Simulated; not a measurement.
# C₄H₂N radical: single points with varied inputs

Aim: run C₄H₂N radical under a spread of inputs, and see what each costs and gives.

The runs use an electronic-structure code, Gaussian basis; the settings change from run to run.

## Step 1: The relaxed structure

The structure was relaxed beforehand with PBE0-D4 in a triple-zeta def2 set.

SMILES `[CH2]C#CC#N`, 7 atoms, charge 0, spin multiplicity 2.

Atoms are counted from 1 here; the program's logs count them from 0.

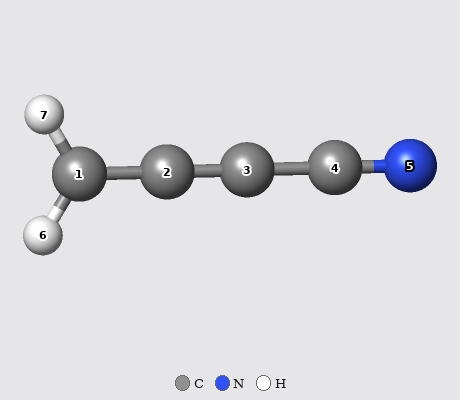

The structure; carbon grey, nitrogen blue, hydrogen white; atoms are numbered from 1 in the order of the file.

## Step 2: r2SCAN50/cc-pVTZ-DK

Set apart from the defaults: D3(BJ) dispersion.

in.yaml reads:

```yaml
crystal:
  periodic: [false, false, false]
  atoms:
    - {symbol: C, position_ang: [-0.700918, 1.015483, 1.157603]}
    - {symbol: C, position_ang: [-0.142850, 0.206601, 0.235701]}
    - {symbol: C, position_ang: [0.367372, -0.532572, -0.606972]}
    - {symbol: C, position_ang: [0.927421, -1.343680, -1.531658]}
    - {symbol: N, position_ang: [1.408643, -2.040529, -2.326198]}
    - {symbol: H, position_ang: [-1.609052, 0.723970, 1.671659]}
    - {symbol: H, position_ang: [-0.250605, 1.970716, 1.399874]}
basis:
  gaussian: {orbitals: cc-pVTZ-DK}
magnetization: {spin_polarized: true, initial_magnetization: 1}
hamiltonian: {xc: {name: r2SCAN50}, dispersion: d3bj}
```

Started as:

```bash
$ dft run in.yaml --threads 2 --pin off --events-out ev --progress --plain --max-ram 22528MiB --backend cpu
```

Log:

```text
Warning: the engine holds no damping parameters fitted to this dispersion correction and functional, so the run takes those fitted to r2scan50 beside the three-body term, which d3bj leaves out (hamiltonian.dispersion, under Limitations)
Functional definition: r2SCAN50
  name "r2SCAN50"
  cite "Bursch, Neugebauer, Ehlert & Grimme, J. Chem. Phys. 156, 134105 (2022) doi:10.1063/5.0086040"
  cite "Furness, Kaplan, Ning, Perdew & Sun, J. Phys. Chem. Lett. 11, 8208 (2020) doi:10.1021/acs.jpclett.0c02405"
  cite "Furness, Kaplan, Ning, Perdew & Sun, J. Phys. Chem. Lett. 11, 9248 (2020) doi:10.1021/acs.jpclett.0c03077"
  parent r2scan
  parameter a = 0.5
  parameter k0 = 0.174
  parameter k1 = 0.065
  parameter a1 = 4.9479
  exchange = (1 - a)*r2scan_x(k0 = k0, k1 = k1, a1 = a1) + a*exact_x
  correlation = r2scan_c
1101 factors; their error is unknown
mean field evaluation 1: about -5663.0070 eV, gradient 2.6e1 eV
mean field evaluation 2: about -5663.3445 eV, gradient 2.6e1 eV
mean field evaluation 4: about -5666.1686 eV, gradient 1.7e0 eV
mean field evaluation 8: about -5666.2355 eV, gradient 2.7e-1 eV
mean field evaluation 16: about -5666.2590 eV, gradient 1.1e-2 eV
mean field evaluation 32: about -5665.9559 eV, gradient 1.8e0 eV
mean field -5666.25899268 eV, -208.2311772528 hartree, gradient 6.4e-5 eV, S^2 0.895154; 2 other end points of the search recorded, 0 dependent functions left out
reference -5666.25899838 eV, -208.2311774623 hartree; 17, 16 occupied and 161, 162 virtual orbitals, 1101 factors
Total energy: -5666.30252128 eV, -208.2327768994 hartree
Relativity: scalar
```

It took 8 s on 2 threads of AMD EPYC 7R13, shared host.

⟨S²⟩ 0.895. The spin excess of 0.15 shows a contaminated determinant.

## Step 3: CAM-B3LYP/def2-SVP

Options: restricted open-shell orbitals, D3(BJ) with three-body dispersion, high accuracy.

in.yaml, as its differences from that of step 2:

```diff
@@ -11,4 +11,6 @@
 basis:
-  gaussian: {orbitals: cc-pVTZ-DK}
-magnetization: {spin_polarized: true, initial_magnetization: 1}
-hamiltonian: {xc: {name: r2SCAN50}, dispersion: d3bj}
+  gaussian: {orbitals: def2-SVP}
+magnetization: {spin_polarized: false, initial_magnetization: 1}
+hamiltonian: {xc: {name: CAM-B3LYP}, dispersion: d3bjatm}
+accuracy: high
+output: {forces: true}
```

Same command.

Log (excerpt; [...] marks lines left out):

```text
Functional definition: CAM-B3LYP
  name "CAM-B3LYP"
  cite "Yanai, Tew & Handy, Chem. Phys. Lett. 393, 51 (2004) doi:10.1016/j.cplett.2004.06.011"
  cite "Iikura, Tsuneda, Yanai & Hirao, J. Chem. Phys. 115, 3540 (2001) doi:10.1063/1.1383587"
  cite "Becke, Phys. Rev. A 38, 3098 (1988) doi:10.1103/PhysRevA.38.3098"
  cite "Lee, Yang & Parr, Phys. Rev. B 37, 785 (1988) doi:10.1103/PhysRevB.37.785"
  cite "Vosko, Wilk & Nusair, Can. J. Phys. 58, 1200 (1980) doi:10.1139/p80-159"
[...]
  # Exact exchange under (alpha + beta erf(omega r))/r, Becke's under what is left of 1/r.
[...]
1739 factors; integrals over basis functions are off by at most 7.5e-9 eV
360 factors; integrals over basis functions are off by at most 2.2e-9 eV
[...]
mean field -5659.26095202 eV, -207.9740040018 hartree, gradient 7.8e-8 eV, S^2 0.750000; 0 other end points of the search recorded, 0 dependent functions left out
[...]
reference -5659.26096854 eV, -207.9740046088 hartree; 17, 16 occupied and 63, 64 virtual orbitals, 1739 factors
Total energy: -5659.35658432 eV, -207.9775184243 hartree
Atom 0 at    -0.700918     1.015483     1.157603 Å, force    -0.096354     0.139671     0.159078 eV/Å
Atom 1 at    -0.142850     0.206601     0.235701 Å, force     0.195353    -0.282800    -0.322629 eV/Å
Atom 2 at     0.367372    -0.532572    -0.606972 Å, force    -0.359600     0.520846     0.594114 eV/Å
Atom 3 at     0.927421    -1.343680    -1.531658 Å, force     0.415350    -0.601651    -0.686192 eV/Å
Atom 4 at     1.408643    -2.040529    -2.326198 Å, force    -0.008720     0.012472     0.014431 eV/Å
Atom 5 at    -1.609052     0.723970     1.671659 Å, force    -0.281842    -0.086047     0.162304 eV/Å
Atom 6 at    -0.250605     1.970716     1.399874 Å, force     0.135812     0.297508     0.078893 eV/Å
Dipole moment:    -0.380210     0.550792     0.627888 e Å
```

Wall time 5 s (2 threads of AMD EPYC 7R13, shared host).

Largest force 1.003 eV/Å, dipole 4.41 D.

## Step 4: CCSDT/6-31G

Set apart from the defaults: a grid of angular degree 23, high accuracy, the search for lower states set to off.

in.yaml, as its differences from that of step 3:

```diff
@@ -11,6 +11,7 @@
 basis:
-  gaussian: {orbitals: def2-SVP}
-magnetization: {spin_polarized: false, initial_magnetization: 1}
-hamiltonian: {xc: {name: CAM-B3LYP}, dispersion: d3bjatm}
+  gaussian: {orbitals: 6-31G, final_grid: {core_spheres: 8, valence_spheres: 7, degree: 23}}
+magnetization: {spin_polarized: true, initial_magnetization: 1}
+hamiltonian: {xc: {name: HF}}
+correlation: {method: ccsdt}
 accuracy: high
-output: {forces: true}
+scf: {lower_state_search: off}
```

Launched as before.

Log (excerpt; [...] marks lines left out):

```text
Functional definition: HF
  name "HF"
  cite "Fock, Z. Phys. 61, 126 (1930) doi:10.1007/BF01340294"
  parent pbe
[...]
1158 factors; integrals over basis functions are off by at most 4.8e-9 eV
[...]
mean field -5630.45060866 eV, -206.9152434119 hartree, gradient 2.5e-8 eV, S^2 1.485044; 0 other end points of the search recorded, 0 dependent functions left out
5 core orbitals not correlated: weight in the atoms' cores, before any rotation towards them, 1.000 or more for the frozen orbitals, at most 0.000 for the correlated occupied ones
reference -5630.45060866 eV, -206.9152434119 hartree; 12, 11 occupied and 32, 33 virtual orbitals, 1158 factors
second order -10.26809728 eV of doubles, -0.00000000 eV of singles
cycle   1  -10.65685745 eV  change   -3.9e-1 eV  update   1.5e-1
[...]
cycle  36  -12.63777064 eV  change  -8.9e-10 eV  update   1.0e-9
Total energy: -5643.08837931 eV, -207.3796729168 hartree
Checks for a lower state left out: stability, starts, cluster_reference, orbital_swaps, neighbouring_geometries, increment
```

Run time: 4 min. Hardware: 2 threads of AMD EPYC 7R13, shared host; peak memory 2.5 GiB.

⟨S²⟩ 1.485, T1 0.061 (high: a single determinant is a poor start). The spin excess of 0.74 shows a contaminated determinant.

## Step 5: B2GP-PLYP/cc-pVTZ-DK

This run has atoms shaken by 0.15 Å.

in.yaml reads:

```yaml
crystal:
  periodic: [false, false, false]
  atoms:
    - {symbol: C, position_ang: [-0.634863, 1.049448, 1.387545]}
    - {symbol: C, position_ang: [-0.186867, 0.237263, 0.088984]}
    - {symbol: C, position_ang: [0.488825, -0.734992, -0.588173]}
    - {symbol: C, position_ang: [0.868307, -1.404408, -1.464812]}
    - {symbol: N, position_ang: [1.640779, -2.188372, -2.150698]}
    - {symbol: H, position_ang: [-1.623280, 0.630198, 1.716384]}
    - {symbol: H, position_ang: [-0.067464, 2.112938, 1.243056]}
basis:
  gaussian: {orbitals: cc-pVTZ-DK}
magnetization: {spin_polarized: true, initial_magnetization: 1}
hamiltonian: {xc: {name: B2GP-PLYP}}
output: {forces: true}
```

Launched as before.

Log (excerpt; [...] marks lines left out):

```text
Functional definition: B2GP-PLYP
  name "B2GP-PLYP"
  cite "Karton, Tarnopolsky, Lamère, Schatz & Martin, J. Phys. Chem. A 112, 12868 (2008) doi:10.1021/jp801805p"
  cite "Becke, Phys. Rev. A 38, 3098 (1988) doi:10.1103/PhysRevA.38.3098"
  cite "Lee, Yang & Parr, Phys. Rev. B 37, 785 (1988) doi:10.1103/PhysRevB.37.785"
[...]
1048 factors; integrals over basis functions are off by at most 8.5e-4 eV
[...]
mean field -5652.59152849 eV, -207.7289072077 hartree, gradient 1.9e-6 eV, S^2 1.952493; 6 other end points of the search recorded, 0 dependent functions left out
5 core orbitals not correlated: weight in the atoms' cores, before any rotation towards them, 1.000 or more for the frozen orbitals, at most 0.000 for the correlated occupied ones
reference -5652.59163777 eV, -207.7289112238 hartree; 12, 11 occupied and 161, 162 virtual orbitals, 1048 factors
second order -22.11570965 eV of doubles, -0.00000000 eV of singles
[...]
Total energy: -5660.55329324 eV, -208.0214966659 hartree
Relativity: scalar
Atom 0 at    -0.634863     1.049448     1.387545 Å, force     2.519466    -1.335678    -6.367346 eV/Å
Atom 1 at    -0.186867     0.237263     0.088984 Å, force     1.653940    -1.843195     2.453102 eV/Å
Atom 2 at     0.488825    -0.734992    -0.588173 Å, force    -8.390044    12.436999    12.092547 eV/Å
Atom 3 at     0.868307    -1.404408    -1.464812 Å, force     9.828425   -12.124277   -12.755778 eV/Å
Atom 4 at     1.640779    -2.188372    -2.150698 Å, force    -4.557428     4.077434     3.150525 eV/Å
Atom 5 at    -1.623280     0.630198     1.716384 Å, force     1.196604     1.378664     0.163120 eV/Å
Atom 6 at    -0.067464     2.112938     1.243056 Å, force    -2.250963    -2.589946     1.263829 eV/Å
Dipole moment:    -0.465526     0.615805     0.595090 e Å
```

Wall time 30 s (2 threads of AMD EPYC 7R13, shared host); peak memory 0.95 GiB.

Largest force 20.157 eV/Å, dipole 4.68 D, ⟨S²⟩ 1.952. The spin excess of 1.20 shows a contaminated determinant.

## Step 6: B2PLYP/x2c-TZVPPall

Options: a point charge of -1.00 e beside it, relativity set to scalar, high accuracy.

in.yaml reads:

```yaml
crystal:
  periodic: [false, false, false]
  atoms:
    - {symbol: C, position_ang: [-0.700918, 1.015483, 1.157603]}
    - {symbol: C, position_ang: [-0.142850, 0.206601, 0.235701]}
    - {symbol: C, position_ang: [0.367372, -0.532572, -0.606972]}
    - {symbol: C, position_ang: [0.927421, -1.343680, -1.531658]}
    - {symbol: N, position_ang: [1.408643, -2.040529, -2.326198]}
    - {symbol: H, position_ang: [-1.609052, 0.723970, 1.671659]}
    - {symbol: H, position_ang: [-0.250605, 1.970716, 1.399874]}
basis:
  gaussian: {orbitals: x2c-TZVPPall, point_charges: [{charge: -1.00, position_ang: [6.268, 0.033, -0.546]}]}
magnetization: {spin_polarized: true, initial_magnetization: 1}
hamiltonian: {xc: {name: B2PLYP}, pseudopotentials: {relativity: scalar}}
accuracy: high
output: {forces: true}
```

The command is unchanged.

Log (excerpt; [...] marks lines left out):

```text
Functional definition: B2PLYP
  name "B2PLYP"
  cite "Grimme, J. Chem. Phys. 124, 034108 (2006) doi:10.1063/1.2148954"
  cite "Becke, Phys. Rev. A 38, 3098 (1988) doi:10.1103/PhysRevA.38.3098"
  cite "Lee, Yang & Parr, Phys. Rev. B 37, 785 (1988) doi:10.1103/PhysRevB.37.785"
[...]
2887 factors; integrals over basis functions are off by at most 3.7e-8 eV
[...]
mean field -5659.73986250 eV, -207.9916036373 hartree, gradient 4.7e-8 eV, S^2 0.860868; 0 other end points of the search recorded, 0 dependent functions left out
5 core orbitals not correlated: weight in the atoms' cores, before any rotation towards them, 1.000 or more for the frozen orbitals, at most 0.000 for the correlated occupied ones
reference -5659.73988751 eV, -207.9916045565 hartree; 12, 11 occupied and 166, 167 virtual orbitals, 2887 factors
second order -25.67104496 eV of doubles, -0.00000000 eV of singles
[...]
Total energy: -5666.67106965 eV, -208.2463208021 hartree
Relativity: scalar
Atom 0 at    -0.700918     1.015483     1.157603 Å, force    -0.226477     0.339436     0.349791 eV/Å
Atom 1 at    -0.142850     0.206601     0.235701 Å, force     0.312316    -0.477823    -0.534435 eV/Å
Atom 2 at     0.367372    -0.532572    -0.606972 Å, force    -0.330139     0.506190     0.576064 eV/Å
Atom 3 at     0.927421    -1.343680    -1.531658 Å, force     0.231795    -0.174246    -0.207496 eV/Å
Atom 4 at     1.408643    -2.040529    -2.326198 Å, force    -0.063145    -0.129430    -0.134705 eV/Å
Atom 5 at    -1.609052     0.723970     1.671659 Å, force     0.121553     0.039666    -0.054886 eV/Å
Atom 6 at    -0.250605     1.970716     1.399874 Å, force    -0.039954    -0.134821    -0.026041 eV/Å
Dipole moment:    -0.250697     0.523215     0.584973 e Å
```

Wall time 45 s (2 threads of AMD EPYC 7R13, shared host); peak memory 1.3 GiB.

Largest force 0.835 eV/Å, dipole 3.96 D, ⟨S²⟩ 0.861. The spin excess of 0.11 shows a contaminated determinant.

(Continued in part 2 of 2.)
